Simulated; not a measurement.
## Carriers in Na2S

How do electrons and holes move in Na2S? Find the band edges, their curvature and the transport coefficients against doping.

Main program and level: unnamed code; DFT PBEsol, scalar-relativistic, plane waves, PAW; PAW set soft_1.

The database entry behind the starting cell differs from later determinations by our own check (about 0.15 % long), so it need not match the best structure at ambient conditions.

**1. Set-up**

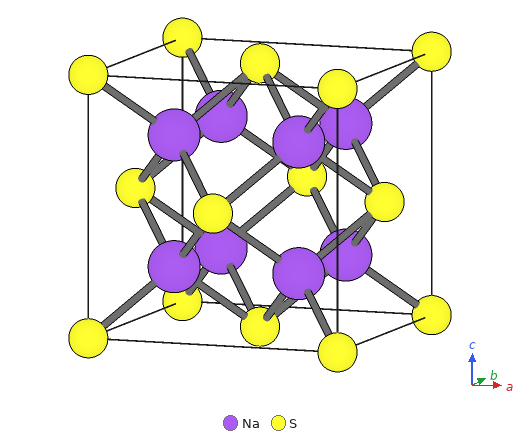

The starting structure, seen slightly off an axis (sodium purple, sulfur yellow). This picture shows the conventional cell, with its axes. Some periodic images of atoms are drawn too.

**2. A first look on a coarse mesh**

A cheap first run: it tells metal from semiconductor and sets the mesh and the occupations of what follows.

Input file input.yaml:

```yaml
crystal:
  lattice:
    - [0.0, 3.2735, 3.2735]
    - [3.2735, 0.0, 3.2735]
    - [3.2735, 3.2735, 0.0]
  atoms:
    - { symbol: Na, position: [0.25, 0.25, 0.25] }
    - { symbol: Na, position: [0.75, 0.75, 0.75] }
    - { symbol: S, position: [0.0, 0.0, 0.0] }
kpoints:
  mp_grid: { grid: [6, 6, 6] }
hamiltonian:
  xc: pbesol
  pseudopotentials: { kind: paw, paw: { folder: soft_1 }, xc_functional: pbe }
scf:
  occupations: { method: gaussian, width: 0.05 }
output:
  forces: true
  stress: true
  eigenvalues: true
```

The run is started by

```console
> dft run input.yaml --threads 4 --pin off --max-ram 10240MiB --backend cpu --events-out ev --progress --plain --runs-dir out
```

Numbers of over 12 decimals in the logs are rounded to 6 here.

What it wrote:

```text
Engine: dft, aarch64-unknown-linux-gnu
Pseudopotentials: kind: paw
Pseudopotential: Na, paw, valence charge 9, recommended cutoff 420 eV (normal), soft_1/Na.paw
Pseudopotential: S, paw, valence charge 6, recommended cutoff 420 eV (normal), soft_1/S.paw
Functional definition: PBEsol
  exchange = pbesol_x
  correlation = pbesol_c
Crystal: 3 atoms, lattice volume = 70.156 Å³
Basis set: ecut = 420 eV, 1363 PW (Γ), exchange–correlation on 64×64×64 points (8 copies of the dense FFT grid, shifted against one another)
Bands: 16, of which v1, the nominal top of the filled ones, is band 12 counted from 1 (11 counted from 0)
Symmetry: 48 space group operations
Space group: Fm-3m (ITA 225), of the structure as read, at distance tolerance 4.1e-5 Å
k-points: 16 of 216
Non-local potential: Na, projectors of the file, l = 0: 3, l = 1: 2, l = 2: 1
Non-local potential: S, projectors of the file, l = 0: 2, l = 1: 2, l = 2: 1
PAW form: soft (Blöchl's): semilocal exchange-correlation on the pseudo side does not see the compensation charge
PAW frozen core: Na, regenerated for the run's functional, and the local potential with it (the file was generated under x = pbe(κ = 0.804, μ = 0.219515), c = pbe(β = 0.066725))
PAW frozen core: S, regenerated for the run's functional, and the local potential with it (the file was generated under x = pbe(κ = 0.804, μ = 0.219515), c = pbe(β = 0.066725))
PAW one-centre angular grid: Na, 110 points (default); XC on 64 Gauss nodes
PAW one-centre angular grid: S, 110 points (default); XC on 64 Gauss nodes
Initial density: superposition of atomic densities (chi_scale 0.1, normalization cell, long waves kept (reshape's long-wave potential 0.00 eV rms))
Initial wavefunctions: pseudopotential atomic-orbital guess
Functional: x = pbesol(κ = 0.804, μ = 0.123457), c = pbesol(β = 0.046)
SCF iter   1: F=—  HF=-3840.094741 eV  |F-HF|=—  |Δ(HF+E_count)|=         —  Δρ=3.79e-2  dr2=7.16e-1  ethr=3.10e-3  ⟨swp⟩=6.1  Hψ=1443  notcnv=0
preconditioner: auto → none  [insulator: Δε(μ)=2.185 eV  Ē_g=9.335 eV  σ=0.050 eV  W_gap=1.00  n_scr=14 (ndim 8)  ℏωp=12.5 eV  f_vac=0.000  D(μ)=0.00/eV (n_scr^D=0)  ε∞_Penn≈2.8]
SCF iter   2: F=—  HF=-3839.839455 eV  |F-HF|=—  |Δ(HF+E_count)|=   2.55e-1  Δρ=9.12e-3  dr2=7.78e-2  ethr=2.98e-3  ⟨swp⟩=2.1  Hψ=609  notcnv=0
SCF iter   3: F=—  HF=-3839.841915 eV  |F-HF|=—  |Δ(HF+E_count)|=   2.46e-3  Δρ=3.53e-3  dr2=8.66e-3  ethr=3.24e-4  ⟨swp⟩=2.0  Hψ=353  notcnv=0
SCF iter   4: F=—  HF=-3839.843984 eV  |F-HF|=—  |Δ(HF+E_count)|=   2.07e-3  Δρ=1.09e-3  dr2=2.11e-3  ethr=3.61e-5  ⟨swp⟩=2.0  Hψ=384  notcnv=0
SCF iter   5: F=—  HF=-3839.843681 eV  |F-HF|=—  |Δ(HF+E_count)|=   3.03e-4  Δρ=1.38e-4  dr2=1.37e-5  ethr=8.79e-6  ⟨swp⟩=2.0  Hψ=320  notcnv=0
SCF iter   6: F=—  HF=-3839.843644 eV  |F-HF|=—  |Δ(HF+E_count)|=   3.77e-5  Δρ=4.26e-5  dr2=3.52e-6  ethr=5.69e-8  ⟨swp⟩=2.0  Hψ=320  notcnv=0
SCF iter   7: F=—  HF=-3839.843643 eV  |F-HF|=—  |Δ(HF+E_count)|=   4.53e-7  Δρ=8.26e-6  dr2=1.31e-7  ethr=1.46e-8  ⟨swp⟩=2.0  Hψ=309  notcnv=0
SCF iter   8: F=-3839.843643 eV  HF=-3839.843643 eV  |F-HF|=1.39e-10  |Δ(HF+E_count)|=   1.95e-8  Δρ=6.05e-7  dr2=5.06e-10  ethr=4.17e-10  ⟨swp⟩=5.4  Hψ=949  notcnv=0
SCF 1 converged in 8 iterations: F = -3839.843643 eV  dr2 = 5.06e-10
  greatest PAW one-centre occupation: 0.999 electrons in one spin orbital (limit 2), on the Na atom at site 1 (counted from 0), in its partial waves of l = 0
SCF converged after 8 iterations
Free energy (F): -3839.843643 eV
Harris-Foulkes:  -3839.843643 eV  (|F-HF|=1.39e-10)
Internal energy: -3839.843643 eV  (E = F + TS)
E sigma→0 (E₀):  -3839.843643 eV
Fermi energy:    3.053336 eV
--- Per-component energies (eV) ---
  E_band       = -443.409115
  E_kinetic    = 332.930804
  E_local      = -3136.743211  (includes V_loc(G=0)·N_el)
  E_nonlocal   = 592.005682
  E_hartree    = 1075.577822
  E_xc         = -161.705213
  E_vxc        = -177.926597  (∫ρ·V_xc dr)
  E_paw        = -1159.128153  (= ΣΔE_a)
  E_vpaw       = -204.831747  (= ΣTr[D̂ρ^β])
  E_aug_tail   = 0.000048  (compensation charges beyond the density's cutoff)
  E_ewald      = -1382.952759
  E_core_change = 0.171337  (= ΣΔE_core)
  E_smearing   = -0.000000  (= −TS)
  E_closure    = -0.000000  (closes the sum)
  Σ components = -3839.843643   (vs F -3839.843643, Δ=0.00e0)
--- Forces (eV/Å), atoms counted from 1 ---
  atom   1  Na    -0.00000000     0.00000000    -0.00000000
  atom   2  Na    -0.00000000     0.00000000     0.00000000
  atom   3  S     -0.00000000    -0.00000000    -0.00000000
  max |Σ_I F_I| component: 3.01e-17 eV/Å
--- Stress (GPa, compression-positive) ---
       -0.588208      -0.000000       0.000000
       -0.000000      -0.588208      -0.000000
        0.000000      -0.000000      -0.588208
  P = ⅓ Tr σ = -0.5882 GPa (-5.882 kbar)
--- Band table (eV; the first three rows and the last of 16) ---
  k-point 0: bands = [... 8 lower, -8.2479, 1.8721, 1.8721, 1.8721, 4.2334, 9.5050, 9.5050, 9.5050]
  k-point 1: bands = [... 8 lower, -8.1887, 1.2730, 1.8370, 1.8370, 5.0075, 9.1418, 9.6023, 9.6023]
  k-point 2: bands = [... 8 lower, -8.0661, 0.5034, 1.7700, 1.7700, 6.1105, 8.5059, 9.1580, 9.1580]
  k-point 15: bands = [... 8 lower, -7.9250, 0.6041, 1.1059, 1.3068, 6.2241, 8.4179, 9.5793, 9.6243]
```

It took 1.5 s on 4 threads of Arm Neoverse V1, shared host; peak memory 0.29 GiB.

In the SCF lines HF is the Harris–Foulkes energy and dr2 the Hartree energy of the density residual, in eV; the loop may stop once dr2 is under the threshold and the program's other checks hold. Hψ counts applications of the Hamiltonian.

This step gave:

```
free energy                         : -3839.8436 eV
pressure                            : -0.5882 GPa
energy per atom                     : -1279.9479 eV
volume per atom                     : 23.39 Å³/atom
VBM k                               : 0, 0, 0
CBM k                               : 0, 0, 0
gap on the ground-state mesh        : 2.361 eV
direct gap on the ground-state mesh : 2.361 eV
```

The cell starts near rest (-0.6 GPa), and the mesh shows a gap of 2.36 eV.

**3. The cell as tabulated**

The cell keeps its given size, so that the results do not carry the functional's error in volume. Symmetry or small forces leave the ions in place.

input.yaml, the sections that differ from step 2:

```yaml
kpoints:
  mp_grid: { grid: [8, 8, 8] }
scf:
  occupations: { method: gaussian, width: 0.02 }
output:
  forces: true
  stress: true
  eigenvalues: true
  populations: true
  write_density: true
  write_potential: true
  elf: true
  volumetric_format: npy
# crystal, hamiltonian: as in step 2
```

What it wrote:

```text
[...]
Crystal: 3 atoms, lattice volume = 70.156 Å³
Basis set: ecut = 420 eV, 1363 PW (Γ), exchange–correlation on 64×64×64 points (8 copies of the dense FFT grid, shifted against one another)
Bands: 16, of which v1, the nominal top of the filled ones, is band 12 counted from 1 (11 counted from 0)
Symmetry: 48 space group operations
[...]
k-points: 29 of 512
[...]
SCF iter   1: F=—  HF=-3840.094629 eV  |F-HF|=—  |Δ(HF+E_count)|=         —  Δρ=3.78e-2  dr2=7.16e-1  ethr=3.10e-3  ⟨swp⟩=6.0  Hψ=2617  notcnv=0
[...]
SCF iter   8: F=-3839.843753 eV  HF=-3839.843753 eV  |F-HF|=1.38e-10  |Δ(HF+E_count)|=   1.88e-8  Δρ=5.90e-7  dr2=4.89e-10  ethr=4.17e-10  ⟨swp⟩=10.1  Hψ=3030  notcnv=0
SCF 1 converged in 8 iterations: F = -3839.843753 eV  dr2 = 4.89e-10
[...]
SCF converged after 8 iterations
Free energy (F): -3839.843753 eV
[...]
Internal energy: -3839.843753 eV  (E = F + TS)
E sigma→0 (E₀):  -3839.843753 eV
Fermi energy:    3.052674 eV
[...]
--- Stress (GPa, compression-positive) ---
       -0.588295       0.000000      -0.000000
        0.000000      -0.588295      -0.000000
       -0.000000      -0.000000      -0.588295
  P = ⅓ Tr σ = -0.5883 GPa (-5.883 kbar)
--- Band table (eV; the first three rows and the last of 29) ---
  k-point 0: bands = [... 8 lower, -8.2482, 1.8719, 1.8719, 1.8719, 4.2332, 9.5049, 9.5049, 9.5049]
  k-point 1: bands = [... 8 lower, -8.2137, 1.4882, 1.8512, 1.8512, 4.7197, 9.2853, 9.5981, 9.5981]
  k-point 2: bands = [... 8 lower, -8.1284, 0.8491, 1.8027, 1.8027, 5.6018, 8.8183, 9.4193, 9.4193]
  k-point 28: bands = [... 8 lower, -7.9249, 0.8416, 0.8416, 1.2759, 6.5403, 9.0192, 9.0192, 9.0316]
--- Löwdin populations: 3 sites ---
  site symbol       q [e]
     0     Na      8.3835
     1     Na      8.3835
     2      S      7.1446
  spilling = 0.003684 (of n_electrons = 24.000000)
```

The job ended after 0.89 s (4 threads; peak memory 0.33 GiB).

This step gave:

```yaml
free_energy: -3839.8438 eV
pressure: -0.5883 GPa
```

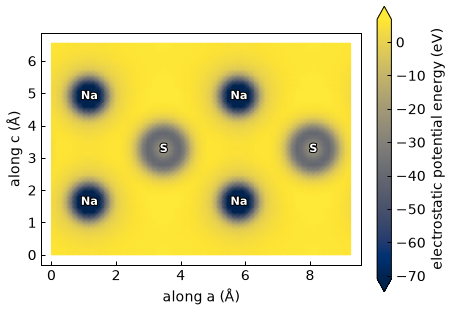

Electrostatic potential energy in the ac plane of a cell with a along [110], b along [-110] and c along [001] of the cube at fractional y = 0.000, with atoms of Na and S within 0.2 Å of it. With pseudopotentials it is smooth inside the atoms' cores, unlike the true potential. The map starts off the cell's origin, so that atoms lie inside it.

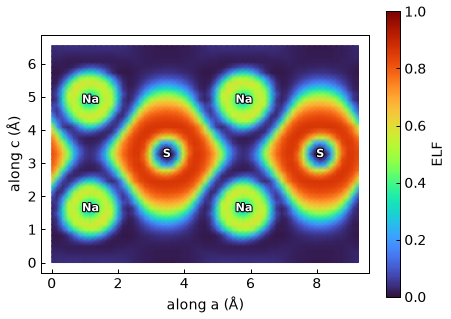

ELF in the ac plane of a cell with a along [110], b along [-110] and c along [001] of the cube at fractional y = 0.000, with atoms of Na and S within 0.2 Å of it. It is the smooth field of the valence electrons, not physical close to the nuclei. The map starts off the cell's origin, so that atoms lie inside it.

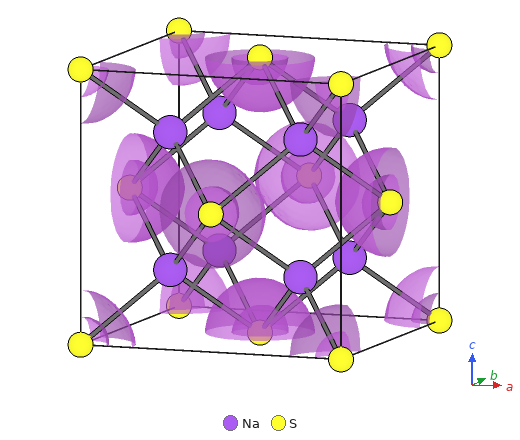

Surface of ELF = 0.78.

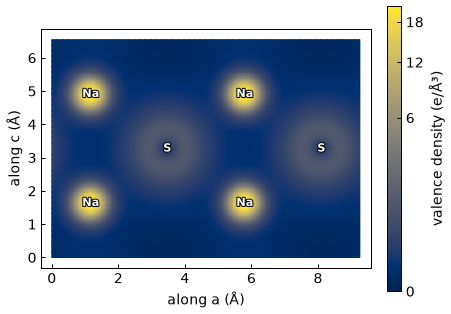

Valence density in the ac plane of a cell with a along [110], b along [-110] and c along [001] of the cube at fractional y = 0.000, with atoms of Na and S within 0.2 Å of it. It is the smooth field of the valence electrons, not physical close to the nuclei. The map starts off the cell's origin, so that atoms lie inside it. The colour scale is stretched toward low values.

The run ends at a pressure of -0.59 GPa.

**4. Band mesh and path**

Transport needs the bands over the whole zone. They are solved at fixed density on 12×12×12 points, with empty bands.

input.yaml, the sections that differ from step 3:

```yaml
kpoints:
  mp_grid: { grid: [8, 8, 8] }
  band_path:
    path:
      - [[0.0, 0.0, 0.0], [0.5, 0.0, 0.5], [0.625, 0.25, 0.625]]
      - [[0.375, 0.375, 0.75], [0.0, 0.0, 0.0], [0.5, 0.5, 0.5], [0.5, 0.25, 0.75], [0.5, 0.0, 0.5]]
    npoints: 8
scf:
  occupations: { method: gaussian, width: 0.01 }
  n_extra_bands: 9
output:
  eigenvalues: true
  boltztrap: { nscf_kmesh: [12, 12, 12] }
checkpoint:
  read: start.run
  write: ck
  compress: false
  write_wavefunctions: false
  write_every: 100000
# crystal, hamiltonian: as in step 3
```

What it wrote:

```text
Warning: checkpoint.read: basis.xc_grid differs: saved 2, current 1 (points along each axis for each point of the dense box; where the key is left out runs that use forces, runs that use the stress, dielectric runs by a finite field, finite-displacement phonons, runs of phonons.displacement_patterns under a GGA or a meta-GGA, phonons by method: dfpt, dielectric runs by the response, runs on support functions, runs on [...]
[...]
Crystal: 3 atoms, lattice volume = 70.156 Å³
Basis set: ecut = 420 eV, 1363 PW (Γ)
Bands: 21, of which v1, the nominal top of the filled ones, is band 12 counted from 1 (11 counted from 0)
Symmetry: 48 space group operations
[...]
k-points: 29 of 512
[...]
iter 1 solved again at ethr=6.45e-7 eV; its pass at ethr=3.10e-3 eV (dr2=1.55e-4 eV) is discarded
SCF iter   1: F=—  HF=-3839.843800 eV  |F-HF|=—  |Δ(HF+E_count)|=         —  Δρ=2.13e-6  dr2=1.22e-9  ethr=6.45e-7  ⟨swp⟩=3.0  Hψ=4929  notcnv=0
eigensolver tolerance schedule: the retry pair's looser diagonalisation over-reported the residual by 127067.62 of it (diagonalisation noise at an unbounded share of the residual, at the tolerance the schedule requests for it); recorded, not acted on — ethr = c·dr2/N_el stays at c = 1.0e-1
[...]
SCF iter   2: F=—  HF=-3839.843800 eV  |F-HF|=—  |Δ(HF+E_count)|=   9.30e-8  Δρ=1.78e-6  dr2=2.21e-9  ethr=5.08e-12  ⟨swp⟩=6.0  Hψ=2306  notcnv=0
SCF iter   3: F=-3839.843800 eV  HF=-3839.843800 eV  |F-HF|=1.97e-10  |Δ(HF+E_count)|=  2.96e-10  Δρ=8.98e-7  dr2=2.89e-10  ethr=5.08e-12  ⟨swp⟩=1.0  Hψ=1441  notcnv=0
SCF 1 converged in 3 iterations: F = -3839.843800 eV  dr2 = 2.89e-10
[...]
NSCF: frozen V_eff on 50 k-points
[...]
SCF converged after 3 iterations
Free energy (F): -3839.843800 eV
[...]
Internal energy: -3839.843800 eV  (E = F + TS)
E sigma→0 (E₀):  -3839.843800 eV
Fermi energy:    3.052592 eV
[...]
--- Band table (eV; the first three rows and the last of 29) ---
  k-point 0: bands = [... 8 lower, -8.2482, 1.8719, 1.8719, 1.8719, 4.2333, 9.5049, 9.5049, 9.5049, ... 5 higher]
  k-point 1: bands = [... 8 lower, -8.2137, 1.4881, 1.8511, 1.8511, 4.7198, 9.2853, 9.5981, 9.5981, ... 5 higher]
  k-point 2: bands = [... 8 lower, -8.1285, 0.8490, 1.8026, 1.8026, 5.6018, 8.8183, 9.4193, 9.4193, ... 5 higher]
  k-point 28: bands = [... 8 lower, -7.9250, 0.8416, 0.8416, 1.2758, 6.5403, 9.0192, 9.0192, 9.0316, ... 5 higher]
```

Elapsed: 1.9 s, on 4 threads; peak memory 0.31 GiB.

Electronic bands along the path, in eV, zero at the Fermi level of the run; v1 is the highest filled band, c1 the lowest empty one:

```csv
point,v3,v2,v1,c1,c2,c3,c4
Γ,-1.18,-1.18,-1.18,1.18,6.45,6.45,6.45
X,-2.67,-1.65,-1.65,2.51,4.75,7.20,8.46
U,-2.42,-2.13,-1.54,3.22,5.16,6.61,7.32
jump to K,-2.42,-2.13,-1.54,3.22,5.16,6.61,7.32
Γ,-1.18,-1.18,-1.18,1.18,6.45,6.45,6.45
L,-2.85,-1.31,-1.31,3.52,5.12,5.86,5.86
W,-2.21,-2.21,-1.78,3.49,5.97,5.97,5.98
X,-2.67,-1.65,-1.65,2.51,4.75,7.20,8.46
```

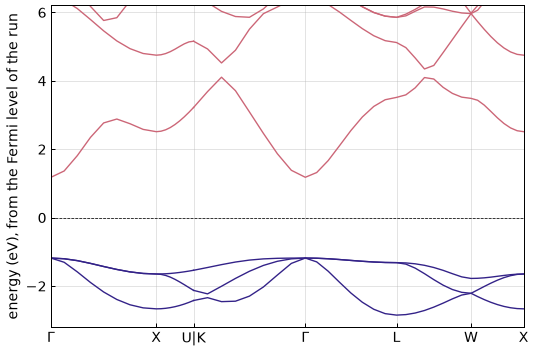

Electronic bands along the path; lines of filled and empty bands in two colours.

On this path the gap is direct, 2.36 eV, with the valence top at Γ and the conduction bottom at Γ.

**5. Effective masses**

Central differences along 13 directions give the curvature at each extremum. Two step lengths are used, which the caption names.

input.yaml, the sections that differ from step 4:

```yaml
kpoints:
  mp_grid: { grid: [8, 8, 8] }
output:
  eigenvalues: true
  eigenstates:
    kpoints:
      - [0.0, 0.0, 0.0]
      - [0.0, 0.00416795, 0.00416795]
      - [0.00416795, 0.0, 0.00416795]
      - [0.00416795, 0.00416795, 0.0]
      - [0.002947185, 0.002947185, 0.005894371]
      - [-0.002947185, 0.002947185, 0.0]
      - [0.002947185, 0.005894371, 0.002947185]
      - [-0.002947185, 0.0, 0.002947185]
      [... 98 more points cut here ...]
# crystal, hamiltonian, scf, checkpoint: as in step 4
```

What it wrote:

```text
[...]
Crystal: 3 atoms, lattice volume = 70.156 Å³
Basis set: ecut = 420 eV, 1363 PW (Γ)
Bands: 21, of which v1, the nominal top of the filled ones, is band 12 counted from 1 (11 counted from 0)
Symmetry: 48 space group operations
[...]
k-points: 29 of 512
[...]
SCF iter   3: F=-3839.843800 eV  HF=-3839.843800 eV  |F-HF|=1.97e-10  |Δ(HF+E_count)|=  2.96e-10  Δρ=8.98e-7  dr2=2.89e-10  ethr=5.08e-12  ⟨swp⟩=1.0  Hψ=1441  notcnv=0
SCF 1 converged in 3 iterations: F = -3839.843800 eV  dr2 = 2.89e-10
[...]
SCF converged after 3 iterations
Free energy (F): -3839.843800 eV
[...]
Internal energy: -3839.843800 eV  (E = F + TS)
E sigma→0 (E₀):  -3839.843800 eV
Fermi energy:    3.052592 eV
[...]
--- Band table (eV; the first three rows and the last of 29) ---
  k-point 0: bands = [... 8 lower, -8.2482, 1.8719, 1.8719, 1.8719, 4.2333, 9.5049, 9.5049, 9.5049, ... 5 higher]
  k-point 1: bands = [... 8 lower, -8.2137, 1.4881, 1.8511, 1.8511, 4.7198, 9.2853, 9.5981, 9.5981, ... 5 higher]
  k-point 2: bands = [... 8 lower, -8.1285, 0.8490, 1.8026, 1.8026, 5.6018, 8.8183, 9.4193, 9.4193, ... 5 higher]
  k-point 28: bands = [... 8 lower, -7.9250, 0.8416, 0.8416, 1.2758, 6.5403, 9.0192, 9.0192, 9.0316, ... 5 higher]
```

Run time: 1.9 s. Hardware: 4 threads; peak memory 0.32 GiB.

This step gave:

```yaml
gap: 2.361 eV
least_direct_gap_at_the_extrema: 2.361 eV
```

Principal masses from central differences at 0.008 and 0.03 1/Å; none where several bands meet, where no mass tensor could be fitted or where the gap at the point is too small for a parabola. Band extrema:

```
      band  point  k1  k2  k3  valleys in the zone  degeneracy  E - E_VBM (eV)  direct gap there (eV)  m1 (m_e)  m2 (m_e)  m3 (m_e)  DOS mass of one valley (m_e)  conductivity mass (m_e)  non-parabolicity (1/eV)
conduction      Γ   0   0   0                    1           1           2.361                  2.361     0.279     0.279     0.279                         0.279                    0.279                        -
   valence      Γ   0   0   0                    1           3               0                  2.361         -         -         -                             -                        -                        -
```

Cartesian directions of the cell. Directional masses, by row:

| band | point | branch from the edge | offset from the edge (eV) | m along 100 (m_e) | m along 010 (m_e) | m along 001 (m_e) | m along 110 (m_e) | m along 101 (m_e) | m along 011 (m_e) | m along 111 (m_e) |
| --- | --- | --- | --- | --- | --- | --- | --- | --- | --- | --- |
| conduction | Γ | 1 | 0 | 0.278 | 0.278 | 0.278 | 0.279 | 0.279 | 0.279 | 0.279 |
| valence | Γ | 1 | 0 | 2.7 | 2.7 | 2.7 | 56.8 | 56.8 | 56.8 | 7.42 |
| valence | Γ | 2 | 0 | 2.7 | 2.7 | 2.7 | 2.7 | 2.7 | 2.7 | 7.42 |
| valence | Γ | 3 | 0 | 0.407 | 0.407 | 0.407 | 0.355 | 0.355 | 0.355 | 0.341 |

Band alignment, in eV, zero at the valence-band maximum:

```csv
,energy (eV)
conduction Γ,2.36
valence Γ,0.00
valence Γ,0.00
valence Γ,0.00
```

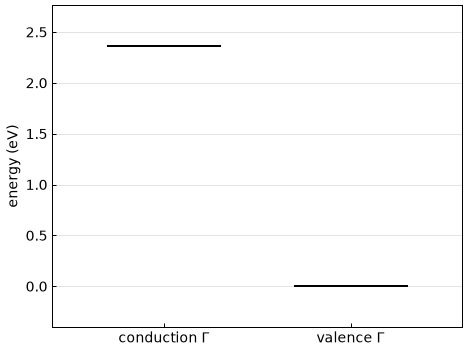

Band alignment.

The refined gap is 2.361 eV, within a few meV of the value on the ground-state mesh. The valence top is threefold here, which spin–orbit coupling would split.

(Part 1 of 2 ends here.)

[Launcher and loader lines and one remark on files are left out of these logs.]

[Logs are printed without paths, hosts, clocks, repeated set-up lines and the standing remarks that a program may print on its own settings, such as how far it seeks lower states.]

[Hosts, paths, dates, database ids (printed as entryN), source tags and the programs' standing remarks are cut or masked in the printed files.]
